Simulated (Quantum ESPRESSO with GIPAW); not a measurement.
# 7Li and 51V NMR of Li3VS4, calculated

Aim: the magnetic shielding of every site in Li3VS4.

Program: Quantum ESPRESSO with GIPAW 8.0dev (patched build). Level of theory: DFT, PBEsol, plane-wave PAW (pslibrary 1.0.0 recipes), scalar-relativistic, GIPAW; a patched development version of the program. Results are calculated unless marked as measured.

## (1) Starting point

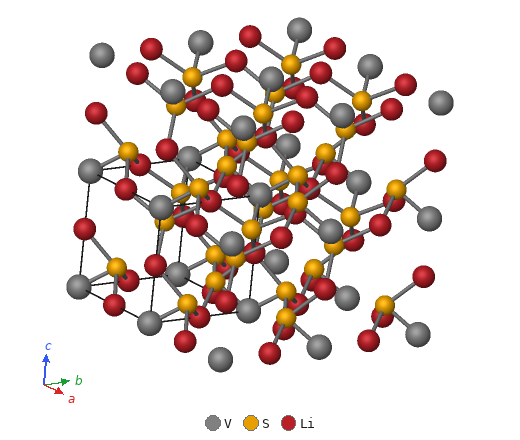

The starting structure, seen slightly off an axis (vanadium grey, sulfur orange, lithium red). 2×2×2 cells are drawn. Bonds to atoms that aren't drawn are left out. Some periodic images of atoms are drawn too.

Coordinates:

```cif
data_structure
_symmetry_space_group_name_H-M 'P 1'
_symmetry_Int_Tables_number 1
_cell_length_a 5.9331
_cell_length_b 5.9331
_cell_length_c 5.9331
_cell_angle_alpha 90.000
_cell_angle_beta 90.000
_cell_angle_gamma 90.000
_cell_volume 208.85
loop_
_atom_site_label
_atom_site_type_symbol
_atom_site_fract_x
_atom_site_fract_y
_atom_site_fract_z
_atom_site_occupancy
V1 V 0.00000 0.00000 0.00000 1
S2 S 0.79107 0.79107 0.20893 1
S3 S 0.79107 0.20893 0.79107 1
S4 S 0.20893 0.79107 0.79107 1
S5 S 0.20893 0.20893 0.20893 1
Li6 Li 0.50000 0.00000 0.00000 1
Li7 Li 0.00000 0.50000 0.00000 1
Li8 Li 0.00000 0.00000 0.50000 1
```

The cell is a computed entry of the Materials Project; it need not be the form that is stable at ambient conditions.

A relaxation of the atoms beforehand (Quantum ESPRESSO with GIPAW) moved none by more than 0.003 Å.

## (2) Self-consistent run

First the ground state. The response equations take the occupied wavefunctions as exact, so conv_thr is set much tighter than for an energy. No empty states are asked for: the response is solved without them. The mesh has a spacing of 0.22 Å⁻¹ at most. The PAW files were made with ld1.x from the pslibrary 1.0.0 recipes, with GIPAW reconstruction switched on.

The input, run_scf.py:

```python
from ase import Atoms
from ase.calculators.espresso import Espresso, EspressoProfile

atoms = Atoms(
    ['V', 'S', 'S', 'S', 'S', 'Li', 'Li', 'Li'],
    cell=[
        [5.93306391, 0.00000000, 0.00000000],
        [0.00000000, 5.93306391, 0.00000000],
        [0.00000000, 0.00000000, 5.93306391],
    ],
    scaled_positions=[
        [0.00000000, 0.00000000, 0.00000000],
        [0.79107069, 0.79107069, 0.20892931],
        [0.79107069, 0.20892931, 0.79107069],
        [0.20892931, 0.79107069, 0.79107069],
        [0.20892931, 0.20892931, 0.20892931],
        [0.50000000, 0.00000000, 0.00000000],
        [0.00000000, 0.50000000, 0.00000000],
        [0.00000000, 0.00000000, 0.50000000],
    ],
    pbc=True,
)
atoms.calc = Espresso(
    profile=EspressoProfile(command='mpirun -np 4 pw.x -nk 4', pseudo_dir='./'),
    pseudopotentials={
        'V': 'V.pbesol-spnl-kjpaw_psl.1.0.0-gipaw.UPF',
        'S': 'S.pbesol-n-kjpaw_psl.1.0.0-gipaw.UPF',
        'Li': 'Li.pbesol-sl-kjpaw_psl.1.0.0-gipaw.UPF',
    },
    input_data={
        'control': {'calculation': 'scf', 'prefix': 'x', 'outdir': './tmp/'},
        'system': {'ecutwfc': 55, 'ecutrho': 650, 'nbnd': 23},
        'electrons': {'conv_thr': 1.0e-10, 'mixing_beta': 0.7, 'electron_maxstep': 100},
    },
    kpts=(5, 5, 5),
    koffset=(1, 1, 1),
)
print('energy', atoms.get_potential_energy(), 'eV')
```

ASE writes espresso.pwi from it and starts pw.x, whose log goes to espresso.pwo.

The input, espresso.pwi:

```
&CONTROL
   calculation      = 'scf'
   outdir           = './tmp/'
   prefix           = 'x'
   pseudo_dir       = './'
/
&SYSTEM
   nbnd             = 23
   ecutwfc          = 55
   ecutrho          = 650
   ntyp             = 3
   nat              = 8
   ibrav            = 0
/
&ELECTRONS
   electron_maxstep = 100
   conv_thr         = 1e-10
   mixing_beta      = 0.7
/
&IONS
/
&CELL
/
&FCP
/
&RISM
/
ATOMIC_SPECIES
V 50.9415 V.pbesol-spnl-kjpaw_psl.1.0.0-gipaw.UPF
S 32.06 S.pbesol-n-kjpaw_psl.1.0.0-gipaw.UPF
Li 6.94 Li.pbesol-sl-kjpaw_psl.1.0.0-gipaw.UPF

K_POINTS automatic
5 5 5  1 1 1

CELL_PARAMETERS angstrom
5.93306391000000 0.00000000000000 0.00000000000000
0.00000000000000 5.93306391000000 0.00000000000000
0.00000000000000 0.00000000000000 5.93306391000000

ATOMIC_POSITIONS angstrom
V 0.0000000000 0.0000000000 0.0000000000  
S 4.6934729611 4.6934729611 1.2395909489  
S 4.6934729611 1.2395909489 4.6934729611  
S 1.2395909489 4.6934729611 4.6934729611  
S 1.2395909489 1.2395909489 1.2395909489  
Li 2.9665319550 0.0000000000 0.0000000000  
Li 0.0000000000 2.9665319550 0.0000000000  
Li 0.0000000000 0.0000000000 2.9665319550
```

Started as:

```bash
> python run_scf.py
```

The log of the run:

```text
Warning: card &CELL ignored
Warning: card &FCP ignored
Warning: card &RISM ignored

     using ibrav=0 with symmetry is DISCOURAGED, use correct ibrav instead

     bravais-lattice index     =            0
     lattice parameter (alat)  =      11.2119  a.u.
     unit-cell volume          =    1409.3981 (a.u.)^3
     number of atoms/cell      =            8
     number of atomic types    =            3
     number of electrons       =        46.00
     number of Kohn-Sham states=           23
     kinetic-energy cutoff     =      55.0000  Ry
     charge density cutoff     =     650.0000  Ry
     scf convergence threshold =      1.0E-10
     mixing beta               =       0.7000
     number of iterations used =            8  plain     mixing
     Exchange-correlation= SLA-PW-PSX-PSC
                           (   1   4  10   8   0   0   0)
[...]
V                13.00    50.94150     V ( 1.00)
     S                 6.00    32.06000     S ( 1.00)
     Li                3.00     6.94000     Li( 1.00)

     24 Sym. Ops. (no inversion) found
[...]
number of k points=    10
[...]
Dense  grid:   394511 G-vectors     FFT dimensions: (  96,  96,  96)

     Smooth grid:    77605 G-vectors     FFT dimensions: (  54,  54,  54)

     Initial potential from superposition of free atoms

     starting charge      45.9846, renormalised to      46.0000
     Starting wfcs are   41 randomized atomic wfcs

     Self-consistent Calculation

     iteration #  1     ecut=    55.00 Ry     beta= 0.70
     Davidson diagonalization with overlap
     ethr =  1.00E-02,  avg # of iterations =  2.0

     Threshold (ethr) on eigenvalues was too large:
     Diagonalizing with lowered threshold

     Davidson diagonalization with overlap
     ethr =  8.41E-04,  avg # of iterations =  2.0

     total energy              =    -517.21438627 Ry
     estimated scf accuracy    <       0.42184626 Ry

     iteration #  2     ecut=    55.00 Ry     beta= 0.70
     Davidson diagonalization with overlap
     ethr =  9.17E-04,  avg # of iterations =  5.1

     total energy              =    -516.97030406 Ry
     estimated scf accuracy    <       1.48906548 Ry

     iteration #  3     ecut=    55.00 Ry     beta= 0.70
[...]
total energy              =    -517.26644971 Ry
     estimated scf accuracy    <       1.40367074 Ry

[...]
negative rho (up, down):  1.647E-06 0.000E+00

[...]
negative rho (up, down):  1.012E-05 0.000E+00

[...]
negative rho (up, down):  3.862E-06 0.000E+00

[...]
total energy              =    -517.36189449 Ry
[...]
iteration # 21     ecut=    55.00 Ry     beta= 0.70
     Davidson diagonalization with overlap
     ethr =  3.09E-13,  avg # of iterations =  2.1

     negative rho (up, down):  8.855E-07 0.000E+00

     total energy              =    -517.36189449 Ry
     estimated scf accuracy    <          1.3E-10 Ry

     iteration # 22     ecut=    55.00 Ry     beta= 0.70
     Davidson diagonalization with overlap
     ethr =  2.86E-13,  avg # of iterations =  3.3

     negative rho (up, down):  8.848E-07 0.000E+00

     End of self-consistent calculation
     [one-electron energies left out]

!    total energy              =    -517.36189449 Ry
     total all-electron energy =     -5130.546634 Ry
     estimated scf accuracy    <          2.1E-11 Ry

     The total energy is the sum of the following terms:
     one-electron contribution =    -238.10767463 Ry
     hartree contribution      =     124.80039854 Ry
     xc contribution           =     -50.77342037 Ry
     ewald contribution        =    -106.06049436 Ry
     one-center paw contrib.   =    -247.22070368 Ry

     convergence has been achieved in  22 iterations
[...]
JOB DONE.
```

Elapsed: 82 s, on 4 MPI ranks of Arm Neoverse V1, shared host; peak memory 2.1 GiB.

It converged in 22 cycles to an estimated accuracy of 2e-11 Ry, on 10 irreducible k-points.

## (3) GIPAW: job nmr

The job finds the current that a weak uniform field induces (applied as a long wave, q_gipaw) and the field that this current makes at each nucleus. On atoms with p or d valence electrons much of the paramagnetic part arises close to the nucleus, where the PAW partial waves rebuild the true states. pawproj makes the reconstruction use the PAW data sets' own projectors.

The input, nmr.in:

```
&inputgipaw
  job = 'nmr'
  prefix = 'x'
  tmp_dir = './tmp/'
  restart_mode = 'from_scratch'
  verbosity = 'low'
  q_gipaw = 0.01
  spline_ps = .true.
  conv_threshold = 1.0d-11
  use_nmr_macroscopic_shape = .false.
  pawproj(1) = .true.
  pawproj(2) = .true.
  pawproj(3) = .true.
/
```

Started as:

```bash
> mpirun -np 4 gipaw.x -in nmr.in > nmr.out
```

The log of the run:

```text
[banner, memory and clock lines left out]
[a note of our patched build left out]

     Parallelizing q-star over 1 images

     IMPORTANT: XC functional enforced from input :
     Exchange-correlation= PBESOL
                           (   1   4  10   8   0   0   0)
     Any further DFT definition will be discarded
     Please, verify this is what you really want

     negative rho (up, down):  8.848E-07 0.000E+00
[...]
alpha_pv=    126.9325 eV

     spline_ps is .false., expect some extrapolation errors

     q-space interpolation up to    66.00 Rydberg

     GIPAW job: nmr
     NMR macroscopic correction: no
[...]
Computing the magnetic susceptibility     isolve=0    ethr=  0.1000E-10
     Starting from scratch
     k-point #    1 of    10      pool #  1    cpu time:       2.2
[...]
End of magnetic susceptibility calculation

     f-sum rule (1st term):
           -44.0023          0.0000          0.0000
             0.0000        -44.0023          0.0000
             0.0000          0.0000        -44.0023

     f-sum rule (2nd term):
            -0.9186          0.0000          0.0000
             0.0000         -0.9186          0.0000
             0.0000          0.0000         -0.9186

     f-sum rule (should be   -44.9203):
           -44.9210          0.0000          0.0000
             0.0000        -44.9210          0.0000
             0.0000          0.0000        -44.9210

[... susceptibilities left out ...]
     Contributions to the NMR chemical shifts: -------------------------------

     Macroscopic shape contribution in ppm:                    0.00
             0.0000          0.0000          0.0000
             0.0000          0.0000          0.0000
             0.0000          0.0000          0.0000

     Core contribution in ppm:

     Atom  1  V   pos: (  0.000000  0.000000  0.000000)  core sigma:        1480.74
     Atom  2  S   pos: (  0.791071  0.791071  0.208929)  core sigma:         978.84
     Atom  3  S   pos: (  0.791071  0.208929  0.791071)  core sigma:         978.84
     Atom  4  S   pos: (  0.208929  0.791071  0.791071)  core sigma:         978.84
     Atom  5  S   pos: (  0.208929  0.208929  0.208929)  core sigma:         978.84
     Atom  6  Li  pos: (  0.500000  0.000000  0.000000)  core sigma:           0.00
     Atom  7  Li  pos: (  0.000000  0.500000  0.000000)  core sigma:           0.00
     Atom  8  Li  pos: (  0.000000  0.000000  0.500000)  core sigma:           0.00

     Bare contribution in ppm:

     Atom  1  V   pos: (  0.000000  0.000000  0.000000)  bare sigma:        -706.91
[...]
Atom  2  S   pos: (  0.791071  0.791071  0.208929)  bare sigma:         -31.92
[...]
Atom  3  S   pos: (  0.791071  0.208929  0.791071)  bare sigma:         -31.92
[...]
Atom  4  S   pos: (  0.208929  0.791071  0.791071)  bare sigma:         -31.92
[...]
Atom  5  S   pos: (  0.208929  0.208929  0.208929)  bare sigma:         -31.92
[...]
Atom  6  Li  pos: (  0.500000  0.000000  0.000000)  bare sigma:          16.89
[...]
Atom  7  Li  pos: (  0.000000  0.500000  0.000000)  bare sigma:          16.89
[...]
Atom  8  Li  pos: (  0.000000  0.000000  0.500000)  bare sigma:          16.89
[...]
Diamagnetic contribution in ppm:

     Atom  1  V   pos: (  0.000000  0.000000  0.000000)  dia sigma:          22.66
[...]
Atom  2  S   pos: (  0.791071  0.791071  0.208929)  dia sigma:          -5.47
[...]
Atom  3  S   pos: (  0.791071  0.208929  0.791071)  dia sigma:          -5.47
[...]
Atom  4  S   pos: (  0.208929  0.791071  0.791071)  dia sigma:          -5.47
[...]
Atom  5  S   pos: (  0.208929  0.208929  0.208929)  dia sigma:          -5.47
[...]
Atom  6  Li  pos: (  0.500000  0.000000  0.000000)  dia sigma:          70.03
[...]
Atom  7  Li  pos: (  0.000000  0.500000  0.000000)  dia sigma:          70.03
[...]
Atom  8  Li  pos: (  0.000000  0.000000  0.500000)  dia sigma:          70.03
[...]
Paramagnetic contribution in ppm:

     Atom  1  V   pos: (  0.000000  0.000000  0.000000)  para sigma:       -2659.01
[...]
Atom  2  S   pos: (  0.791071  0.791071  0.208929)  para sigma:       -1178.80
[...]
Atom  3  S   pos: (  0.791071  0.208929  0.791071)  para sigma:       -1178.80
[...]
Atom  4  S   pos: (  0.208929  0.791071  0.791071)  para sigma:       -1178.80
[...]
Atom  5  S   pos: (  0.208929  0.208929  0.208929)  para sigma:       -1178.80
[...]
Atom  6  Li  pos: (  0.500000  0.000000  0.000000)  para sigma:          -2.47
[...]
Atom  7  Li  pos: (  0.000000  0.500000  0.000000)  para sigma:          -2.47
[...]
Atom  8  Li  pos: (  0.000000  0.000000  0.500000)  para sigma:          -2.47
[...]
Paramagnetic US occ-occ contribution in ppm:

     Atom  1  V   pos: (  0.000000  0.000000  0.000000)  para_oo sigma:          -9.61
[...]
Atom  2  S   pos: (  0.791071  0.791071  0.208929)  para_oo sigma:           6.53
[...]
Atom  3  S   pos: (  0.791071  0.208929  0.791071)  para_oo sigma:           6.53
[...]
Atom  4  S   pos: (  0.208929  0.791071  0.791071)  para_oo sigma:           6.53
[...]
Atom  5  S   pos: (  0.208929  0.208929  0.208929)  para_oo sigma:           6.53
[...]
Atom  6  Li  pos: (  0.500000  0.000000  0.000000)  para_oo sigma:          -0.01
[...]
Atom  7  Li  pos: (  0.000000  0.500000  0.000000)  para_oo sigma:          -0.01
[...]
Atom  8  Li  pos: (  0.000000  0.000000  0.500000)  para_oo sigma:          -0.01
[...]
Paramagnetic US L_R Q_R contribution in ppm:

     Atom  1  V   pos: (  0.000000  0.000000  0.000000)  para_lq sigma:       -1271.63
[...]
Atom  2  S   pos: (  0.791071  0.791071  0.208929)  para_lq sigma:          17.34
[...]
Atom  3  S   pos: (  0.791071  0.208929  0.791071)  para_lq sigma:          17.34
[...]
Atom  4  S   pos: (  0.208929  0.791071  0.791071)  para_lq sigma:          17.34
[...]
Atom  5  S   pos: (  0.208929  0.208929  0.208929)  para_lq sigma:          17.34
[...]
Atom  6  Li  pos: (  0.500000  0.000000  0.000000)  para_lq sigma:          -0.12
[...]
Atom  7  Li  pos: (  0.000000  0.500000  0.000000)  para_lq sigma:          -0.12
[...]
Atom  8  Li  pos: (  0.000000  0.000000  0.500000)  para_lq sigma:          -0.12
[...]
Total NMR chemical shifts in ppm: ---------------------------------------
     (adopting the Simpson convention for anisotropy and asymmetry)-----------

     Atom  1  V   pos: (  0.000000  0.000000  0.000000)  Total sigma:       -3143.75
         -3143.7549         -0.0000          0.0000
            -0.0000      -3143.7549         -0.0000
             0.0000         -0.0000      -3143.7549

     V       1    anisotropy:      0.00    eta:    0.0000
[...]
Atom  2  S   pos: (  0.791071  0.791071  0.208929)  Total sigma:        -213.49
          -213.4876        356.2233       -356.2233
           356.2233       -213.4876       -356.2233
          -356.2233       -356.2233       -213.4876

     S       2    anisotropy:   1068.67    eta:    0.0000
[...]
Atom  3  S   pos: (  0.791071  0.208929  0.791071)  Total sigma:        -213.49
[... its tensor is left out ...]
     Atom  4  S   pos: (  0.208929  0.791071  0.791071)  Total sigma:        -213.49
[... its tensor is left out ...]
     Atom  5  S   pos: (  0.208929  0.208929  0.208929)  Total sigma:        -213.49
[... its tensor is left out ...]
     Atom  6  Li  pos: (  0.500000  0.000000  0.000000)  Total sigma:          84.32
            80.6818         -0.0000         -0.0000
            -0.0000         86.1403         -0.0000
             0.0000         -0.0000         86.1403

     Li      6    anisotropy:     -5.46    eta:    0.0000
[...]
Atom  7  Li  pos: (  0.000000  0.500000  0.000000)  Total sigma:          84.32
[... its tensor is left out ...]
     Atom  8  Li  pos: (  0.000000  0.000000  0.500000)  Total sigma:          84.32
[... its tensor is left out ...]
```

It took 10 min on 4 MPI ranks; peak memory 1.4 GiB.

The f-sum rule is met to 7.0e-4 of 44.9 (0.002 %). Converged shieldings require that this miss be small, but a small miss does not prove them.

From the symmetric part of each tensor, with principal values σ11 ≤ σ22 ≤ σ33: σ_iso is their mean, the span is σ33 − σ11 and the skew 3(σ_iso − σ22)/span. (gipaw.x prints an anisotropy in another convention.)

```
site  atom no.  atoms in cell  σ_iso (ppm)  span (ppm)   skew
   V         1              1        -3144           0      -
   S         2              4       -213.5      1068.7   1.00
  Li         6              3        84.32        5.46  -1.00
```

The macroscopic shape term is switched off. For a spherical sample the valence susceptibility of this run would add about 4 ppm to every site, a rough estimate, since the susceptibility converges slowly and lacks part of the PAW terms. Differences within the crystal don't depend on it, but shieldings of different compounds can't be compared to better than a few ppm without it.

V sits on cubic site symmetry, where the tensor must be isotropic. An axis of order three or more runs through S and Li, so two principal values coincide and the skew is ±1. In this run the largest span is that of S (site symmetry 3m), with principal values -569.7, -569.7 and 499.0 ppm.

7Li and 33S also have a quadrupolar coupling here. It is not given: on PAW files the efg job of this gipaw.x leaves out the augmentation charge of neighbouring atoms and can miss by tens of per cent.

## (4) From shieldings to shifts

A shielding is counted from the bare nucleus and a shift from a reference compound, with the opposite sign. Here the reference is a mean over several measured solids, with the slope held at one.

Shifts follow from reference lines fitted to measured solids with this functional and these files. 7Li: δ = (87.45 − σ), zero at aqueous Li+, fitted to 8 measured values, from Li2CO3, Li2O, Li2S, Li2Si2O5, LiBr, LiCl, LiF and LiPF6, with a scatter of 0.96 ppm r.m.s., with σ taken with the shape term of a sphere (4.0 ppm here). Kinds of site that fitted badly were split off after the misses were seen, so the scatter is that of the points kept.

Covalently bonded atoms count as neighbours within 1.18 times the sum of their radii. Otherwise a cation's neighbours lie within 1.2 times its shortest bond (1.3 for large cations, each anion's radius taken off where they differ), and an anion's are the cations that count it.

```
site  atom no.  atoms in cell   surroundings     bonds (Å)  δ_iso (ppm)
   V         1              1            VS4         2.147            -
   S         2              4  bound to VLi3  2.15 to 2.46            -
  Li         6              3           LiS4         2.461        -0.86
```

## (5) Other settings and structures

Each row names what was changed: another mesh tests the sampling of the zone; another functional shows how far the paramagnetic term hangs on the exchange-correlation form.

Changes of σ_iso (ppm) against the run above (PBEsol, cutoffs 55 and 650 Ry, mesh 5×5×5, 47 min). Times are CPU times of pw.x and gipaw.x together, on 4 MPI ranks of Arm Neoverse V1, shared host; on a shared host they are rough.

```
       run  CPU time  f-sum miss      V     S     Li
mesh 6×6×6    50 min      7.0e-4   -0.0  -0.0  -0.00
  Wu-Cohen    46 min      5.0e-4  -18.0  -8.1  +0.38
```

The largest move is -18.0 ppm, on V, from Wu-Cohen.

## (6) Results

```json
{
  "7Li shift": "-0.86 ppm",
  "51V shielding without shape term": "-3144 ppm",
  "33S shielding without shape term": "-213.5 ppm"
}
```

What this shows: 7Li has one site (LiS4), with isotropic shift -0.86 ppm. Going to mesh 6×6×6 changes no isotropic shielding by more than 0.02 ppm, so the main run is converged in that respect. A higher cutoff was not carried through on these files. The largest change with the functional is 18.0 ppm in absolute shielding; part of that drops out once each functional has its own reference line. This build of gipaw.x prints that it is not audited and that its numbers are no references by themselves. It also reports spline_ps as false although the input sets it; why was not traced.

[Banner, clock, file and message-heading lines were taken out of the pw.x and gipaw.x logs.]

[Logs are printed without paths, hosts, clocks, repeated set-up lines and the standing remarks that a program may print on its own settings, such as how far it seeks lower states.]

[Hosts, paths, dates, database ids (printed as entryN), source tags and the programs' standing remarks are cut or masked in the printed files.]

[Where no reference line passes its bar on scatter, no shift is given, so a measured shift of this compound may stand uncompared.]
